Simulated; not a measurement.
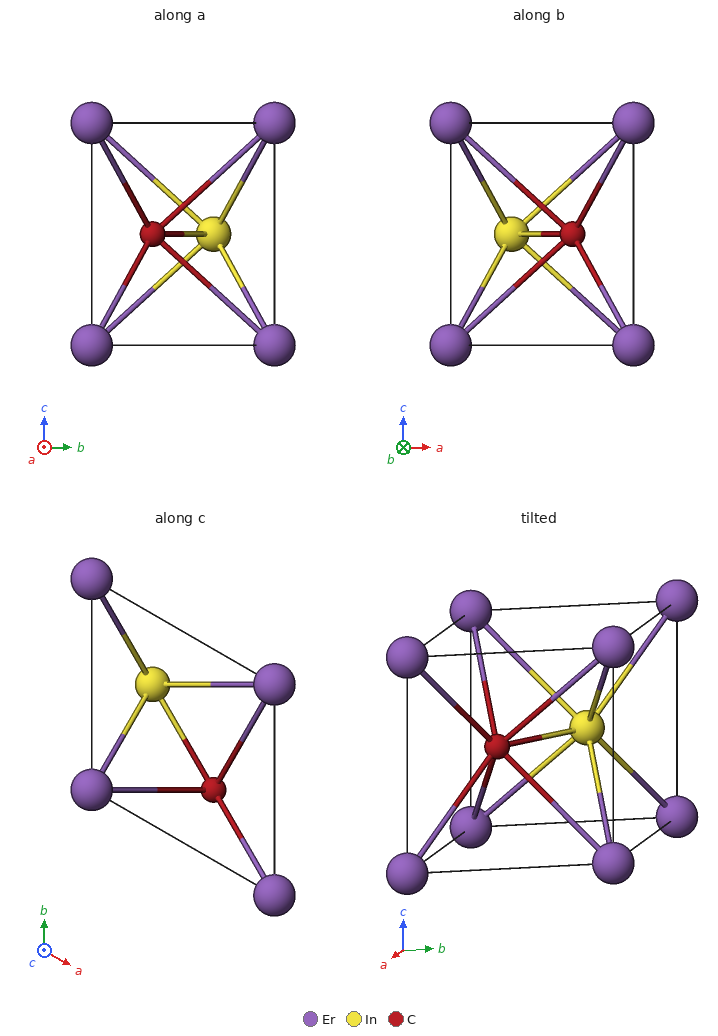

The figure gives a ball-and-stick picture of the atoms, viewed along the a axis, along the b axis, along the c axis and slightly off an axis. The edges of the conventional unit cell are marked.

Lattice parameters: a = 3.895 Å, b = 3.895 Å, c = 4.103 Å, α = 90.00°, β = 90.00°, γ = 120.00°. Put a along x and b in the xy plane.

Put the structure into a POSCAR file.

Answer.
```
Er In C
1.0
     3.895    0.000    0.000
    -1.947    3.373    0.000
     0.000    0.000    4.103
Er In C
1 1 1
Direct
  0.0000 0.0000 0.0000
  0.3333 0.6667 0.5000
  0.6667 0.3333 0.5000
```

Provenance: a structure type filled with these elements by a generator (whether the compound takes this form wasn't checked). Earlier steps of the study, as a rule a relaxation of our own, may have changed the cell and positions, so they can lie some per cent off the listed ones. It went into a calculation with the program.

The PBE single point behind this (3 atoms in its input) took 2.2 min of wall time on one thread of Intel Xeon at 2.5 GHz (Skylake/Cascade Lake), with a peak memory of 0.68 GiB. The host was shared, so the time is rough. The program was a development build.
